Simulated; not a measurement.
Single-point calculation, with input and output: TiAl

TiAl (P4/mmm, 2 atoms in the cell), computed with DFT r2SCAN, scalar-relativistic, plane waves, PAW, no spin polarisation.

The structure derives from an entry of the Crystallography Open Database.

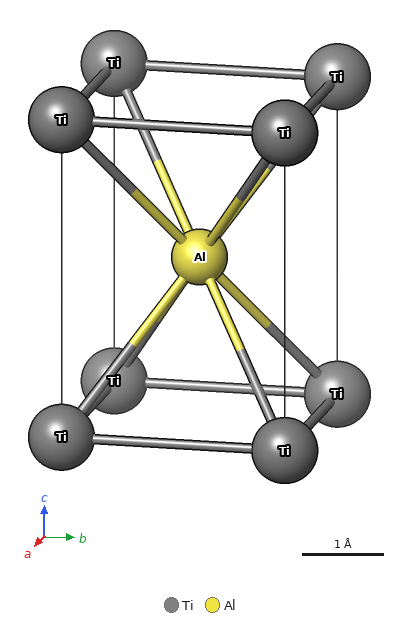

*The structure (ball-and-stick view of the cell of the calculation, seen slightly off an axis).*

Near neighbours in the crystal (not all of them lie inside the picture): Ti has 8 Al at 2.85 Å and 4 Ti at 2.84 Å; Al has 4 Al at 2.84 Å and 8 Ti at 2.85 Å.

Input
```yaml
crystal:
  lattice:
    - [2.8373, 0.0, 0.0]
    - [0.0, 2.8373, 0.0]
    - [0.0, 0.0, 4.0591]
  atoms:
    - { symbol: Ti, position: [0.0, 0.0, 0.0] }
    - { symbol: Al, position: [0.5, 0.5, 0.5] }
basis:
  ecutwfc: 500
kpoints:
  mp_grid: { grid: [6, 6, 4] }
hamiltonian:
  xc: r2scan
scf:
  occupations: { method: gaussian, width: 0.1 }
output:
  forces: true
  stress: true
  eigenvalues: true
```

Run on 1 thread of Intel Xeon @ 2.50GHz (Skylake/Cascade Lake), 64 GiB of memory available, shared host.

Run as:
```bash
dft run input.yaml --threads 1 --pin off --max-ram 2560MiB --backend cpu --events-out ev --progress --plain --runs-dir out
```

What the program printed
```
Engine: dft, x86_64-unknown-linux-gnu
Pseudopotentials: kind: paw
Pseudopotential: Ti, paw, valence charge 12, recommended cutoff 500 eV (meta_gga), Ti.paw
Pseudopotential: Al, paw, valence charge 3, recommended cutoff 500 eV (meta_gga), Al.paw
Functional definition: r2SCAN
  parameter k0 = 0.174
  parameter k1 = 0.065
  parameter a1 = 4.9479
  exchange = r2scan_x(k0 = k0, k1 = k1, a1 = a1)
  correlation = r2scan_c
Crystal: 2 atoms, lattice volume = 32.677 Å³
Basis set: ecut = 500 eV, 831 PW (Γ), exchange–correlation on 96×96×120 points (64 copies of the dense FFT grid, shifted against one another)
Bands: 12, of which v1, the nominal top of the filled ones, is band 8 counted from 1 (7 counted from 0)
Symmetry: 16 space group operations
Space group: P4/mmm (ITA 123), of the structure as read, at distance tolerance 3.2e-5 Å
k-points: 30 of 144
Non-local potential: Ti, projectors of the file, l = 0: 3, l = 1: 2, l = 2: 3, l = 3: 1
Non-local potential: Al, projectors of the file, l = 0: 2, l = 1: 2, l = 2: 1
PAW form: soft (Blöchl's): semilocal exchange-correlation on the pseudo side does not see the compensation charge
PAW frozen core: Ti, regenerated for the run's functional (the file was generated under x = pbe(κ = 0.804, μ = 0.2195149727645171), c = pbe(β = 0.06672455060314922))
PAW frozen core: Al, regenerated for the run's functional (the file was generated under x = pbe(κ = 0.804, μ = 0.2195149727645171), c = pbe(β = 0.06672455060314922))
PAW one-centre angular grid: Ti, 590 points (default); XC on 160 Gauss nodes
PAW one-centre angular grid: Al, 302 points (default); XC on 160 Gauss nodes
Initial density: superposition of atomic densities (neutral atoms: chi_scale 0, normalization atom), corrected by the library's trained network
Initial wavefunctions: pseudopotential atomic-orbital guess
Functional: x = r2scan, c = r2scan; τ floored in thin density (d = 2e-4 eV/Å³)
SCF iter   1: F=—  HF=-3045.663154 eV  |F-HF|=—  |Δ(HF+E_count)|=         —  Δρ=1.35e-2  dr2=6.08e-2  dr2_τ=1.77e-2  ethr=1.77e-3  ⟨swp⟩=5.0  Hψ=1855  notcnv=0
preconditioner: auto → none  [insulator: Δε(μ)=0.237 eV  Ē_g=5.754 eV  σ=0.100 eV  W_gap=0.54  n_scr=6 (ndim 8)  ℏωp=17.2 eV  f_vac=0.000  D(μ)=1.88/eV (n_scr^D=20)  ε∞_Penn≈9.9]
SCF iter   2: F=—  HF=-3045.697974 eV  |F-HF|=—  |Δ(HF+E_count)|=   3.48e-2  Δρ=1.06e-2  dr2=5.83e-2  dr2_τ=3.37e-3  ethr=4.05e-4  ⟨swp⟩=2.0  Hψ=911  notcnv=0  defer=5
SCF iter   3: F=—  HF=-3045.685756 eV  |F-HF|=—  |Δ(HF+E_count)|=   1.22e-2  Δρ=2.65e-3  dr2=1.43e-3  dr2_τ=9.33e-5  ethr=3.89e-4  ⟨swp⟩=2.2  Hψ=554  notcnv=0  defer=5
SCF iter   4: F=—  HF=-3045.685979 eV  |F-HF|=—  |Δ(HF+E_count)|=   2.23e-4  Δρ=7.95e-4  dr2=8.49e-5  dr2_τ=2.43e-5  ethr=9.56e-6  ⟨swp⟩=2.5  Hψ=558  notcnv=0  defer=5
SCF iter   5: F=—  HF=-3045.686060 eV  |F-HF|=—  |Δ(HF+E_count)|=   8.07e-5  Δρ=1.48e-4  dr2=2.44e-6  dr2_τ=5.47e-7  ethr=5.66e-7  ⟨swp⟩=2.2  Hψ=543  notcnv=0  defer=4
SCF iter   6: F=-3045.686063 eV  HF=-3045.686063 eV  |F-HF|=5.35e-8  |Δ(HF+E_count)|=   2.99e-6  Δρ=1.64e-5  dr2=7.38e-8  dr2_τ=1.01e-8  ethr=6.67e-10  ⟨swp⟩=3.5  Hψ=1471  notcnv=0
SCF 1 converged in 6 iterations: F = -3045.686063 eV  dr2 = 7.38e-8
  greatest PAW one-centre occupation: 1.001 electrons in one spin orbital (limit 2), on the Ti atom at site 0 (counted from 0), in its partial waves of l = 1
SCF converged after 6 iterations
Free energy (F): -3045.686063 eV
Harris-Foulkes:  -3045.686063 eV  (|F-HF|=5.35e-8)
Internal energy: -3045.676372 eV  (E = F + TS)
E sigma→0 (E₀):  -3045.681217 eV
Entropy (-TS):   -0.009691 eV (-4.845 meV/atom)
Fermi energy:    10.954631 eV
--- Per-component energies (eV) ---
  E_band       = -180.863697
  E_kinetic    = 296.308472
  E_local      = -1074.114579  (includes V_loc(G=0)·N_el)
  E_nonlocal   = 17.664900
  E_hartree    = 458.743863
  E_xc         = -130.039632
  E_vxc        = -164.411820  (∫ρ·V_xc dr)
  E_paw        = -1530.345511  (= ΣΔE_a)
  E_vpaw       = -184.121166  (= ΣTr[D̂ρ^β])
  E_aug_tail   = 0.000091  (compensation charges beyond the density's cutoff)
  E_vtau       = 10.312522  (kinetic-family band-sum trace: ∫τ·v_τ [+ j·A + Jᵃ·Aᵃ] dr)
  E_ewald      = -1083.580411
  E_core_change = -0.313565  (= ΣΔE_core)
  E_smearing   = -0.009691  (= −TS)
  E_closure    = 0.000000  (closes the sum)
  Σ components = -3045.686063   (vs F -3045.686063, Δ=0.00e0)
--- Forces (eV/Å), atoms counted from 1 ---
  atom   1  Ti    -0.00000000     0.00000000     0.00000000
  atom   2  Al     0.00000000    -0.00000000     0.00000000
  max |Σ_I F_I| component: 4.31e-31 eV/Å
--- Stress (GPa, compression-positive) ---
       -2.048913       0.000000       0.000000
        0.000000      -2.048913       0.000000
        0.000000       0.000000      -1.693881
  P = ⅓ Tr σ = -1.9306 GPa (-19.306 kbar)
--- Band table (eV; the first three rows and the last of 30) ---
  k-point 0: bands = ["-48.1920", "-23.5466", "-23.0770", "-23.0770", "1.3409", "8.9312", "9.9112", "10.4645", "13.1493", "13.1493", "14.4406", "17.4394"]
  k-point 1: bands = ["-48.1916", "-23.5560", "-23.0767", "-23.0767", "1.9234", "7.0116", "10.0010", "11.2864", "12.9504", "12.9504", "14.4479", "19.0465"]
  k-point 2: bands = ["-48.1913", "-23.5654", "-23.0764", "-23.0764", "2.9187", "5.2440", "10.0955", "11.6755", "12.7726", "12.7726", "14.4552", "19.1138"]
  k-point 29: bands = ["-48.0783", "-23.4856", "-23.4856", "-23.4469", "8.2951", "8.4825", "8.4825", "12.9494", "13.1936", "13.5817", "15.0776", "15.0776"]
```

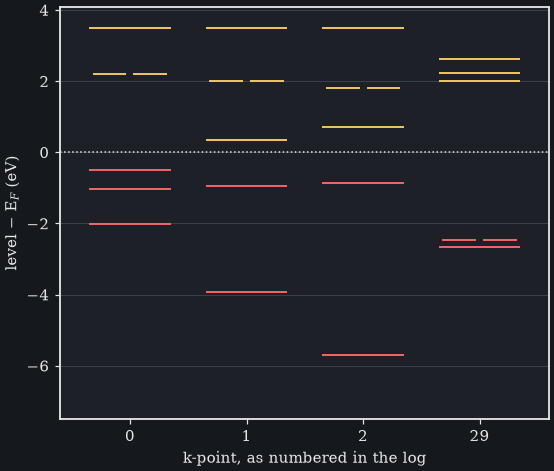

*Kohn–Sham levels near the Fermi level (dotted) at the few k-points that the log prints; levels within 0.02 eV of each other stand side by side.*

The system is metallic on the full mesh.

Summary

| quantity | value |
| --- | --- |
| outcome | converged |
| space group (tolerance 0.01 Å) | P4/mmm (123) |
| electrons treated | 15 |
| free energy | −3045.6861 eV |
| Fermi energy | 10.955 eV |
| gap on the k-point mesh | none (metallic) |
| pressure | −1.93 GPa |
| largest force (length of the vector) | under 0.001 eV/Å |
| wall time | 2.9 s |
| peak memory | 0.47 GiB |
